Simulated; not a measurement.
# Structure of Ca₃AsI₃

Ca₃AsI₃, cubic, space group I4₁32 (No. 214); a = 12.288 Å. This is the relaxed structure, by PBEsol.

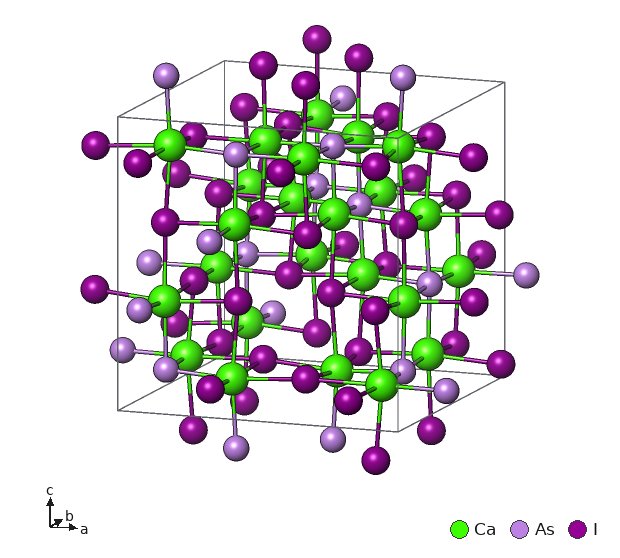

The frame is the conventional cell. Atoms beyond the cell are drawn where they complete the neighbours of those inside.

## Exercises

1. By how many As or I atoms is Ca surrounded, and in which shape?
2. And seen from As: to which atoms is it bound?
3. And seen from I: to which atoms is it bound?

## Answers

1. Four I and two As, at the corners of a distorted octahedron, two at 2.90 Å and four at 3.14–3.26 Å.
2. To six Ca.
3. To four Ca.

The structure is taken as given: this run doesn't tell whether it is the form that the compound takes at room conditions.

Measured cost: 2.6 min on 4 threads of Arm Neoverse V2, shared host (cell relaxation, PBEsol, Ca3AsI3, 28 atoms, k-mesh 3×3×3, cutoff 420 eV).
